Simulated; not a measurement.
**Single-point calculation, with input and output: TiSi$_{2}$**

The run: single-point calculation of TiSi$_{2}$ (Pm, 12 atoms in the cell). Method and program: DFT PBEsol, scalar-relativistic, plane waves, PAW, no spin polarisation.

The structure derives from a Materials Project entry. It belongs to a series of runs on one base structure; here: the crystal above the cut slid by 0.2 of the vector 1 a1 + 0 a2 (3.517 Å). Figures and captions count atoms from 1; the log counts them from 0 in places.

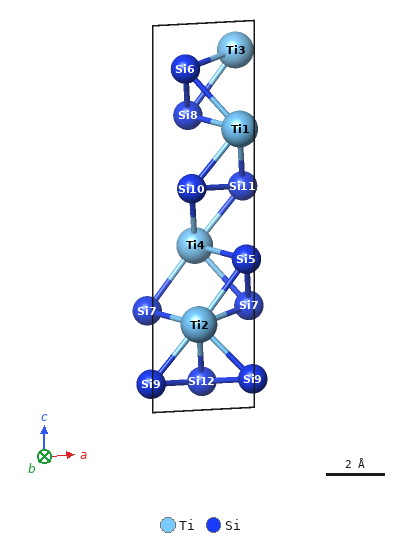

**Figure 1.** The structure (ball-and-stick view of the cell of the calculation, along the b axis; atoms are numbered from 1 in the order of the input). An atom can appear more than once, as a periodic image.

**Results in brief**

- outcome: converged
- space group (tolerance 0.01 Å): Pm (6)
- electrons treated: 80
- free energy: −14874.6704 eV
- Fermi energy: 13.101 eV
- gap on the k-point mesh: none (metallic)
- pressure: 2.24 GPa
- largest force (length of the vector): 3.363 eV/Å
- hardware: 2 threads of Arm Neoverse V2, 24 GiB of memory available, shared host
- wall time: 91 s (CPU time 3 min)
- peak memory: 1.2 GiB

**Input file**
```yaml
crystal:
  lattice:
    - [-3.5170496078, 0.0, 0.0]
    - [0.0, 0.0, -3.5556151851]
    - [-0.7034099216, -13.3482478248, 0.0]
  atoms:
    - { symbol: Ti, position: [-0.1442834517, 0.25, 0.7214172586] }
    - { symbol: Ti, position: [0.4557165483, 0.25, 0.2214172586] }
    - { symbol: Ti, position: [0.8147234517, 0.75, 0.9263827414] }
    - { symbol: Ti, position: [0.4147234517, 0.75, 0.4263827414] }
    - { symbol: Si, position: [-0.0767772641, 0.25, 0.3838863203] }
    - { symbol: Si, position: [0.3232227359, 0.25, 0.8838863203] }
    - { symbol: Si, position: [-0.0527827359, 0.75, 0.2639136797] }
    - { symbol: Si, position: [0.3472172641, 0.75, 0.7639136797] }
    - { symbol: Si, position: [0.9852760394, 0.25, 0.0736198032] }
    - { symbol: Si, position: [0.3852760394, 0.25, 0.5736198032] }
    - { symbol: Si, position: [0.8851639606, 0.75, 0.5741801968] }
    - { symbol: Si, position: [0.4851639606, 0.75, 0.0741801968] }
basis:
  ecutwfc: 420
kpoints:
  mp_grid: { grid: [13, 13, 4] }
hamiltonian:
  xc: pbesol
scf:
  occupations: { method: gaussian, width: 0.15 }
output:
  forces: true
  stress: true
  eigenvalues: true
  write_density: true
  write_potential: true
  elf: true
  volumetric_format: npy
```

Run as:
```bash
dft run input.yaml --threads 2 --pin off --max-ram 5120MiB --backend cpu --events-out ev --progress --plain --runs-dir out
```

**Log**
```
Engine: dft, aarch64-unknown-linux-gnu
Pseudopotentials: kind: paw
Pseudopotential: Ti, paw, valence charge 12, recommended cutoff 420 eV (normal), Ti.paw
Pseudopotential: Si, paw, valence charge 4, recommended cutoff 420 eV (normal), Si.paw
Functional definition: PBEsol
  exchange = pbesol_x
  correlation = pbesol_c
Crystal: 12 atoms, lattice volume = 166.924 Å³
Basis set: ecut = 420 eV, 3275 PW (Γ), exchange–correlation on 48×48×180 points (8 copies of the dense FFT grid, shifted against one another)
Bands: 52, of which v1, the nominal top of the filled ones, is band 40 counted from 1 (39 counted from 0)
Symmetry: 2 space group operations
Space group: Pm (ITA 6), of the structure as read, at distance tolerance 5.5e-5 Å
k-points: 189 of 676 (time reversal used)
Non-local potential: Ti, projectors of the file, l = 0: 3, l = 1: 2, l = 2: 3, l = 3: 1
Non-local potential: Si, projectors of the file, l = 0: 2, l = 1: 2, l = 2: 2
PAW form: soft (Blöchl's): semilocal exchange-correlation on the pseudo side does not see the compensation charge
PAW frozen core: Ti, regenerated for the run's functional, and the local potential with it (the file was generated under x = pbe(κ = 0.804, μ = 0.2195149727645171), c = pbe(β = 0.06672455060314922))
PAW frozen core: Si, regenerated for the run's functional, and the local potential with it (the file was generated under x = pbe(κ = 0.804, μ = 0.2195149727645171), c = pbe(β = 0.06672455060314922))
PAW one-centre angular grid: Ti, 590 points (default); XC on 64 Gauss nodes
PAW one-centre angular grid: Si, 110 points (default); XC on 64 Gauss nodes
Initial density: superposition of atomic densities (neutral atoms: chi_scale 0, normalization atom), corrected by the library's trained network
Initial wavefunctions: pseudopotential atomic-orbital guess
Functional: x = pbesol(κ = 0.804, μ = 0.12345679012345678), c = pbesol(β = 0.046)
SCF iter   1: F=—  HF=-14874.705332 eV  |F-HF|=—  |Δ(HF+E_count)|=         —  Δρ=6.90e-3  dr2=6.18e-1  ethr=1.77e-3  ⟨swp⟩=7.0  Hψ=44001  notcnv=0
preconditioner: auto → Kerker (q_TF=auto, 2.414 Å⁻¹)  [metal: Δε(μ)=0.002 eV  Ē_g=6.461 eV  σ=0.150 eV  W_gap=0.01  n_scr=38 (ndim 8)  ℏωp=19.9 eV  f_vac=0.000  D(μ)=3.13/eV (n_scr^D=16)]
SCF iter   2: F=—  HF=-14874.684480 eV  |F-HF|=—  |Δ(HF+E_count)|=   2.09e-2  Δρ=3.86e-3  dr2=2.70e-1  ethr=7.72e-4  ⟨swp⟩=1.0  Hψ=11340  notcnv=0
SCF iter   3: F=—  HF=-14874.670731 eV  |F-HF|=—  |Δ(HF+E_count)|=   1.37e-2  Δρ=7.06e-4  dr2=4.82e-3  ethr=3.38e-4  ⟨swp⟩=1.2  Hψ=9216  notcnv=0
SCF iter   4: F=—  HF=-14874.670316 eV  |F-HF|=—  |Δ(HF+E_count)|=   4.14e-4  Δρ=3.03e-4  dr2=9.58e-4  ethr=6.03e-6  ⟨swp⟩=2.0  Hψ=10490  notcnv=0
SCF iter   5: F=—  HF=-14874.670238 eV  |F-HF|=—  |Δ(HF+E_count)|=   7.83e-5  Δρ=9.03e-5  dr2=6.06e-5  ethr=1.20e-6  ⟨swp⟩=2.1  Hψ=10601  notcnv=0
SCF iter   6: F=—  HF=-14874.670362 eV  |F-HF|=—  |Δ(HF+E_count)|=   1.24e-4  Δρ=2.38e-5  dr2=3.25e-6  ethr=7.57e-8  ⟨swp⟩=2.3  Hψ=12458  notcnv=0  defer=2
SCF iter   7: F=—  HF=-14874.670361 eV  |F-HF|=—  |Δ(HF+E_count)|=   3.21e-7  Δρ=4.65e-6  dr2=1.47e-7  ethr=4.06e-9  ⟨swp⟩=2.2  Hψ=11384  notcnv=0  defer=2
SCF iter   8: F=-14874.670361 eV  HF=-14874.670361 eV  |F-HF|=1.09e-8  |Δ(HF+E_count)|=   1.53e-8  Δρ=1.38e-6  dr2=1.19e-8  ethr=1.25e-10  ⟨swp⟩=15.1  Hψ=61919  notcnv=0
SCF 1 converged in 8 iterations: F = -14874.670361 eV  dr2 = 1.19e-8
  greatest PAW one-centre occupation: 0.999 electrons in one spin orbital (limit 2), on the Ti atom at site 1 (counted from 0), in its partial waves of l = 0
SCF converged after 8 iterations
Free energy (F): -14874.670361 eV
Harris-Foulkes:  -14874.670361 eV  (|F-HF|=1.09e-8)
Internal energy: -14874.634080 eV  (E = F + TS)
E sigma→0 (E₀):  -14874.652221 eV
Entropy (-TS):   -0.036282 eV (-3.023 meV/atom)
Fermi energy:    13.101065 eV
--- Per-component energies (eV) ---
  E_band       = -425.477599
  E_kinetic    = 1447.498613
  E_local      = -4114.457953  (includes V_loc(G=0)·N_el)
  E_nonlocal   = 244.834202
  E_hartree    = 1794.018869
  E_xc         = -843.214136
  E_vxc        = -885.630522  (∫ρ·V_xc dr)
  E_paw        = -8083.731269  (= ΣΔE_a)
  E_vpaw       = -705.760903  (= ΣTr[D̂ρ^β])
  E_aug_tail   = 0.000520  (compensation charges beyond the density's cutoff)
  E_ewald      = -5320.392950
  E_core_change = 0.810023  (= ΣΔE_core)
  E_smearing   = -0.036282  (= −TS)
  E_closure    = 0.000000  (closes the sum)
  Σ components = -14874.670361   (vs F -14874.670361, Δ=0.00e0)
--- Forces (eV/Å), atoms counted from 1 ---
  atom   1  Ti    -0.17734052     0.10794598     0.00000000
  atom   2  Ti     0.30792297    -0.14051098     0.00000000
  atom   3  Ti    -2.31624980     2.43824713     0.00000000
  atom   4  Ti     0.04262787     0.04238803     0.00000000
  atom   5  Si    -0.01883579    -0.01160327     0.00000000
  atom   6  Si    -0.16461609    -0.16199160     0.00000000
  atom   7  Si     0.09311929     0.11871868     0.00000000
  atom   8  Si     0.03447908    -0.12214535     0.00000000
  atom   9  Si     0.81316764     0.08583546     0.00000000
  atom  10  Si     0.02570758     0.00028063     0.00000000
  atom  11  Si     0.00536956    -0.04529140     0.00000000
  atom  12  Si     1.35465418    -2.31186680     0.00000000
  max |Σ_I F_I| component: 6.52e-6 eV/Å
--- Stress (GPa, compression-positive) ---
        2.815722      -6.081665       0.000000
       -6.081665       4.057554       0.000000
        0.000000       0.000000      -0.153423
  P = ⅓ Tr σ = 2.2400 GPa (22.400 kbar)
--- Band table (eV; the first three rows and the last of 189) ---
  k-point 0: bands = ["-43.3674", "-43.3540", "-43.3409", "-43.1890", "-19.8408", "-19.8012", "-19.8005", "-19.7824", "-19.7787", "-19.7740", "-19.7692", "-19.7685", "-19.7268", "-19.6589", "-19.6320", "-19.6002", "-0.0403", "0.5033", "1.1037", "2.3473", "4.4768", "6.5898", "7.6679", "9.6689", "9.9688", "9.9776", "10.0578", "10.0677", "10.1384", "10.5796", "10.5860", "10.6067", "10.6453", "11.0399", "11.1015", "11.2079", "11.5023", "12.1138", "12.8758", "13.5149", "13.5915", "13.8506", "13.9835", "14.0433", "14.0469", "14.1108", "14.1174", "14.4627", "15.1438", "15.3222", "15.3426", "15.7595"]
  k-point 1: bands = ["-43.3674", "-43.3540", "-43.3409", "-43.1890", "-19.8408", "-19.8012", "-19.8005", "-19.7823", "-19.7789", "-19.7740", "-19.7692", "-19.7685", "-19.7266", "-19.6589", "-19.6320", "-19.6002", "0.0061", "0.3598", "1.3228", "2.1493", "4.7429", "6.0932", "8.2054", "9.6665", "9.8860", "9.9530", "9.9712", "10.0648", "10.1372", "10.2258", "10.5806", "10.6420", "10.6447", "11.0570", "11.1341", "11.3009", "11.6761", "12.1391", "12.8500", "13.5174", "13.5882", "13.8784", "13.9825", "14.0124", "14.0397", "14.0536", "14.0922", "14.5761", "15.0130", "15.3670", "15.4588", "15.6245"]
  k-point 2: bands = ["-43.3674", "-43.3540", "-43.3409", "-43.1890", "-19.8407", "-19.8012", "-19.8005", "-19.7823", "-19.7791", "-19.7740", "-19.7692", "-19.7685", "-19.7265", "-19.6590", "-19.6320", "-19.6002", "0.1104", "0.1882", "1.7217", "1.7516", "5.3449", "5.3699", "9.0116", "9.1113", "9.7675", "9.8975", "9.9738", "10.0617", "10.1358", "10.1378", "10.5817", "10.6440", "10.6900", "11.0289", "11.1625", "11.2921", "11.8737", "12.1571", "12.8179", "13.5201", "13.5846", "13.9264", "13.9270", "13.9619", "14.0314", "14.0522", "14.0734", "14.6403", "15.1556", "15.3176", "15.4295", "15.4856"]
  k-point 188: bands = ["-43.3559", "-43.3488", "-43.3324", "-43.1809", "-19.8698", "-19.8631", "-19.8525", "-19.8483", "-19.8409", "-19.8293", "-19.7604", "-19.7572", "-19.7418", "-19.7004", "-19.6718", "-19.6223", "4.0104", "4.0621", "4.5146", "4.5713", "5.2616", "5.3852", "5.5055", "5.7093", "6.7101", "6.8515", "7.0751", "7.1903", "8.8524", "8.9451", "9.2548", "9.4103", "9.4757", "9.7658", "9.8246", "10.0837", "10.5787", "10.7390", "11.0367", "11.4686", "14.4245", "14.5907", "14.8605", "14.9291", "14.9795", "15.0094", "15.0484", "15.0883", "15.2500", "15.3949", "15.7527", "15.8110"]
```

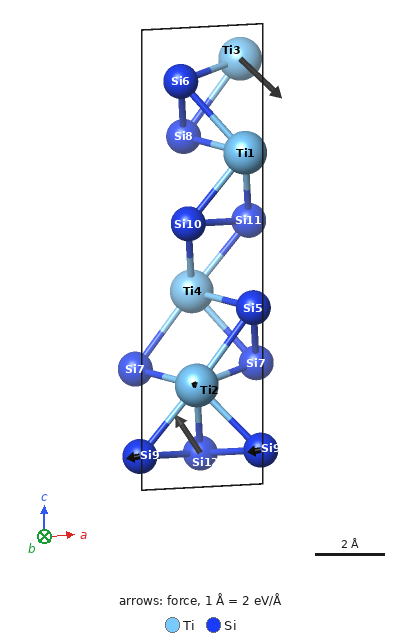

**Figure 2.** Forces on the atoms as black arrows (ball-and-stick view of the cell of the calculation, along the b axis; atoms are numbered from 1 in the order of the input); the smallest are left out. The largest act on Ti3 (3.36 eV/Å); Si12 (2.68 eV/Å). The geometry is not a stationary point of this energy.

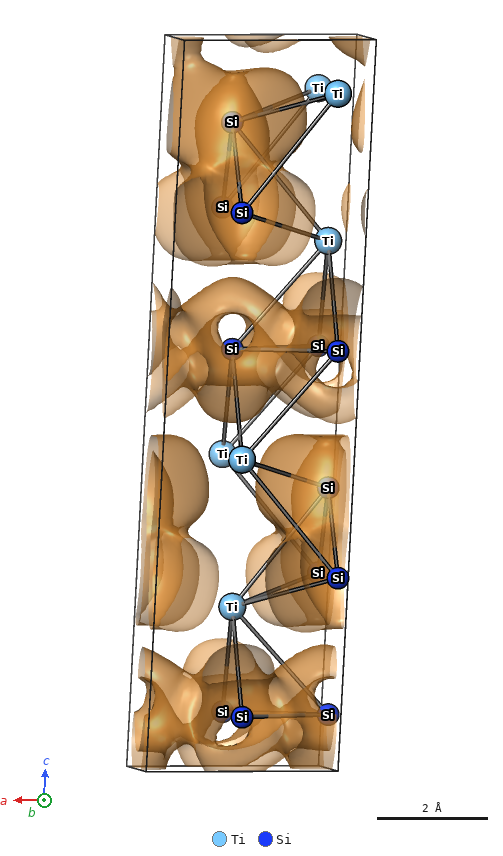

**Figure 3.** Isosurface of the ELF at 0.6 (orange), seen at an oblique angle. Only the valence region is drawn (cores and ρ < 0.01 e/Å³ removed). Sticks mark near contacts. The outline is the cell set on symmetry axes. Values along the shortest contacts: Ti–Si (2.24 Å): the ELF is about 0.50 at the midpoint. Si–Si (2.39 Å): the ELF peaks at about 0.70 between the atoms. Core electrons are frozen (PAW), so the fields are smoothed inside the atomic spheres.

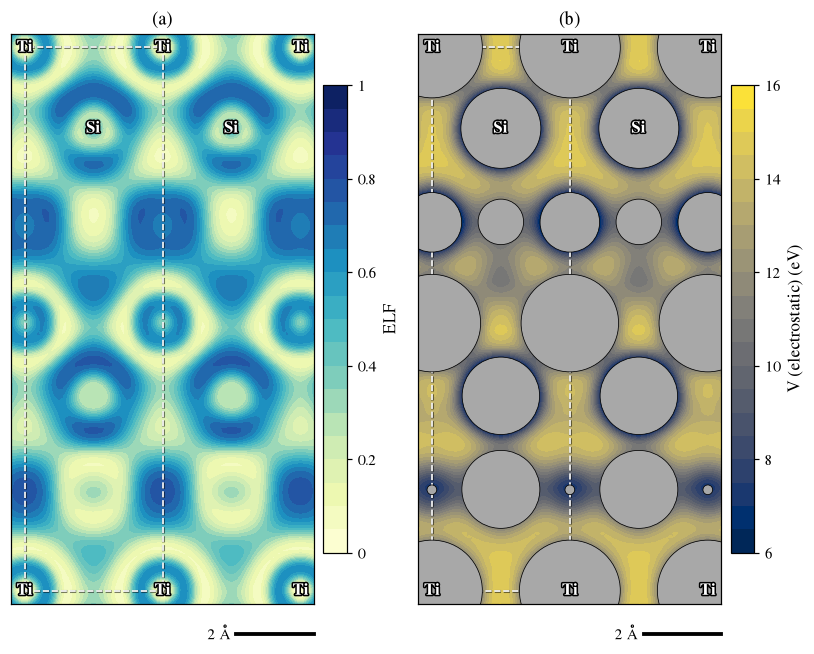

**Figure 4.** (a) electron localisation function; (b) electrostatic potential (local pseudopotential plus Hartree) felt by an electron on the (101) plane of the conventional cell. Grey discs, where drawn, cover atomic cores. Atoms in the plane: Ti and Si. The strong features right at Ti lie inside the PAW spheres (semicore, d or f shells) and say nothing about bonding. Outside the cores the potential energy rises away from the atoms and is highest about 1.7 Å from the nearest atoms; outside the discs it spans about 9 eV, and its zero is arbitrary.
